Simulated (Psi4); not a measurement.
**C3H6S (propylene sulfide): M06-L/6-31G(d) (spherical functions)**

What is the vertical ionisation energy of C3H6S (propylene sulfide) at M06-L/6-31G* (spherical functions)? 

Program for the calculation: Psi4 1.11.

3 further runs of the same task are left out: 3 set aside as unsound or not needed.

**What was measured.**

NIST CCCBDB quotes, for the gas: dipole moment 1.95 D.

The results are compared with them further down.

### Step 1. The system as given

The species is C3H6S (10 atoms), meant as a singlet with charge 0. As SMILES, `CC1CS1`. The coordinates come from a PBE0-D4/def2-TZVP relaxation.

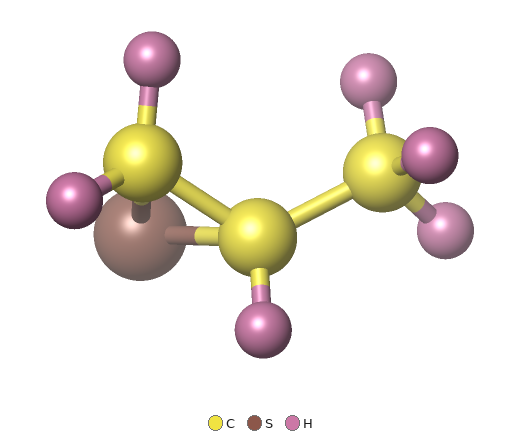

Viewed from a chosen angle; carbon yellow, sulfur brown, hydrogen pink.

### Step 2. Energy and gradient at M06-L/6-31G(d) (spherical functions)

File c3h6s.dat:

```
memory 2200 MB

molecule mol {
  0 1
  C
  C 1 1.499546
  C 2 1.47785 1 120.31696
  S 3 1.804201 2 66.15199 1 110.0621
  H 1 1.091535 2 111.18224 3 -155.52241
  H 1 1.091598 5 108.14644 2 -121.58094
  H 1 1.094948 5 108.00361 6 -117.39216
  H 2 1.086585 3 115.47438 4 -104.44193
  H 3 1.085265 2 117.39978 8 148.38839
  H 3 1.084353 9 114.94147 2 146.99818
  symmetry c1
  no_reorient
  no_com
}

set basis 6-31G*
set puream true
set e_convergence 1e-09
set d_convergence 1e-08
set scf_type pk
set dft_radial_points 99
set dft_spherical_points 590

e_tot, wfn = gradient('m06-l', return_wfn=True)
oeprop(wfn, 'WIBERG_LOWDIN_INDICES', 'QUADRUPOLE', 'DIPOLE')
print_variables()
```

Command:

```
$ psi4 -i c3h6s.dat -o c3h6s.out -n 1
```

c3h6s.out, cut to the lines that bear on the results:

```text
[...]
  Running in c1 symmetry.
[...]
  Nuclear repulsion =  161.000944724794380
[...]
  Multiplicity = 1
[...]
  Nalpha       = 20
  Nbeta        = 20
[...]
    Number of basis functions: 72
[...]
   @RKS iter   1:  -515.77134895135134   -3.71072e-02   1.00062e-02 DIIS/ADIIS
[...]
   @RKS iter  12:  -516.06154794381837   -1.58025e-11   6.16704e-09 DIIS
[...]
    Orbital Energies [Eh]
    ---------------------
    Doubly Occupied:
       1A    -88.507530     2A    -10.103301     3A    -10.093415
       4A    -10.059287     5A     -7.872201     6A     -5.785101
       7A     -5.780572     8A     -5.772038     9A     -0.838675
      10A     -0.692808    11A     -0.582863    12A     -0.547350
      13A     -0.455113    14A     -0.414112    15A     -0.388545
      16A     -0.363313    17A     -0.339243    18A     -0.289214
      19A     -0.276315    20A     -0.195992
[...]
  @RKS Final Energy:  -516.06154794381837
   => Energetics <=
    Nuclear Repulsion Energy =            161.0009447247943797
    One-Electron Energy =               -1027.1061379796392430
    Two-Electron Energy =                 394.3009091448674326
    DFT Exchange-Correlation Energy =     -44.2572638338409874
    Empirical Dispersion Energy =           0.0000000000000000
    VV10 Nonlocal Energy =                  0.0000000000000000
    Total Energy =                       -516.0615479438183684
[...]
  -Total Gradient:
     Atom            X                  Y                   Z
    ------   -----------------  -----------------  -----------------
       1        0.000296460146    -0.000355438676    -0.002409877943
       2        0.001004970028     0.002029477467     0.000988696454
       3       -0.000887617859    -0.003612109207     0.001636623792
       4       -0.004226511980    -0.000000738617    -0.001830505982
       5       -0.000823760596    -0.001657367872     0.001443796559
       6       -0.001205886049     0.001767235922     0.001418898543
       7        0.001851422225     0.000150634047     0.001197375298
       8        0.001919195065    -0.002459338573    -0.001150444947
       9        0.000270264275     0.003279080344     0.001363238626
      10        0.001881085529     0.000865460267    -0.002615057413
[...]
 Multipole Moments:
 ------------------------------------------------------------------------------------
     Multipole            Electronic (a.u.)      Nuclear  (a.u.)        Total (a.u.)
 ------------------------------------------------------------------------------------
 L = 1.  Multiply by 2.5417464519 to convert [e a0] to [Debye]
 Dipole X            :          3.8984783           -4.6819861           -0.7835078
 Dipole Y            :          0.2181372           -0.3068471           -0.0887099
 Dipole Z            :          3.9622109           -4.2951871           -0.3329763
 Magnitude           :                                                    0.8559364
 L = 2.  Multiply by 1.3450342976 to convert [e a0^2] to [Debye ang]
 Quadrupole XX       :       -119.8400405           95.5548901          -24.2851504
 Quadrupole XY       :         -2.8989122            3.0434731            0.1445609
[...]
```

It took 30 s on 1 thread of Intel Xeon 6975P-C (Granite Rapids), shared host; peak memory 1.6 GiB.

### Step 3. The doublet cation: a single-point energy at UM06-L/6-31G(d) (spherical functions)

File run.py:

```python
import psi4

psi4.set_memory('2200 MB')
psi4.set_num_threads(1)
psi4.core.set_output_file('run.log', False)

mol = psi4.geometry("""
1 2
C
C 1 1.499546
C 2 1.47785 1 120.31696
S 3 1.804201 2 66.15199 1 110.0621
H 1 1.091535 2 111.18224 3 -155.52241
H 1 1.091598 5 108.14644 2 -121.58094
H 1 1.094948 5 108.00361 6 -117.39216
H 2 1.086585 3 115.47438 4 -104.44193
H 3 1.085265 2 117.39978 8 148.38839
H 3 1.084353 9 114.94147 2 146.99818
units angstrom
symmetry c1
""")

options = {'basis': '6-31G*', 'reference': 'uks', 'puream': True, 'e_convergence': 1e-09, 'd_convergence': 1e-08, 'scf_type': 'pk', 'dft_radial_points': 99, 'dft_spherical_points': 590, 'maxiter': 100}
psi4.set_options(options)

E, wfn = psi4.energy('M06-L', molecule=mol, return_wfn=True)
psi4.oeprop(wfn, 'LOWDIN_CHARGES', 'WIBERG_LOWDIN_INDICES', 'MAYER_INDICES')
print('E =', round(E, 9))
```

Command:

```
$ python run.py
```

run.log, cut to the lines that bear on the results:

```text
[...]
  Running in c1 symmetry.
[...]
  Nuclear repulsion =  161.000944724794380
[...]
  Multiplicity = 2
[...]
  Nalpha       = 20
  Nbeta        = 19
[...]
    Number of basis functions: 72
[...]
   @UKS iter   1:  -515.45582146532888    2.78420e-01   9.97183e-03 ADIIS/DIIS
[...]
   @UKS iter  14:  -515.74006517446128   -2.72848e-12   5.00852e-09 DIIS
[...]
   @S^2 Observed:                7.557078610E-01
[...]
    Orbital Energies [Eh]
    ---------------------
    Alpha Occupied:
       1A    -88.843528     2A    -10.337936     3A    -10.328775
       4A    -10.251863     5A     -8.203227     6A     -6.118613
       7A     -6.112078     8A     -6.106881     9A     -1.107991
      10A     -0.911112    11A     -0.848288    12A     -0.776266
      13A     -0.694099    14A     -0.651357    15A     -0.595419
      16A     -0.580022    17A     -0.559693    18A     -0.534113
      19A     -0.518202    20A     -0.510494
    Alpha Virtual:
      21A     -0.257138    22A     -0.203852    23A     -0.106718
      24A     -0.082875    25A     -0.057158    26A     -0.036816
[...]
  @UKS Final Energy:  -515.74006517446128
   => Energetics <=
    Nuclear Repulsion Energy =            161.0009447247943797
    One-Electron Energy =               -1016.8339396502311729
    Two-Electron Energy =                 384.0443921038315693
    DFT Exchange-Correlation Energy =     -43.9514623528560762
    Empirical Dispersion Energy =           0.0000000000000000
    VV10 Nonlocal Energy =                  0.0000000000000000
    Total Energy =                       -515.7400651744612787
[...]
 Multipole Moments:
 ------------------------------------------------------------------------------------
     Multipole            Electronic (a.u.)      Nuclear  (a.u.)        Total (a.u.)
 ------------------------------------------------------------------------------------
 L = 1.  Multiply by 2.5417464519 to convert [e a0] to [Debye]
 Dipole X            :          4.3289878           -4.6819861           -0.3529984
 Dipole Y            :          0.1610345           -0.3068471           -0.1458126
 Dipole Z            :          4.4873611           -4.2951871            0.1921740
 Magnitude           :                                                    0.4275512
[...]
```

The script printed:

```text
E = -515.740065174
```

It took 40 s on 1 thread of Intel Xeon 6975P-C (Granite Rapids), shared host; peak memory 1.6 GiB.

### Step 4. Outcome

Level: M06-L/6-31G* (spherical functions).

| quantity | value |
| --- | --- |
| singlet C3H6S: total energy | -516.06155 Eh |
| singlet C3H6S: dipole moment | 2.18 D |
| singlet C3H6S: HOMO energy | -5.33 eV |
| singlet C3H6S: LUMO energy | -0.18 eV |
| singlet C3H6S: HOMO–LUMO gap | 5.15 eV |
| singlet C3H6S: largest force on an atom | 0.237 eV/Å |
| doublet cation: total energy | -515.74007 Eh |
| doublet cation: HOMO energy (highest over α and β) | -13.84 eV |
| doublet cation: LUMO energy (lowest over α and β) | -11.92 eV |
| doublet cation: ⟨S²⟩ | 0.756 |
| vertical ionisation energy (to the doublet cation) | 8.748 eV |

**Reading.** Removing an electron at fixed nuclei costs 8.75 eV (202 kcal/mol). −ε(HOMO) before ionisation, 5.33 eV, is 3.41 eV below this ionisation energy. At M06-L/6-31G*: Experiment gives 1.95 D for the dipole moment (NIST CCCBDB), so the computed value is 0.23 D (12 %) too high.
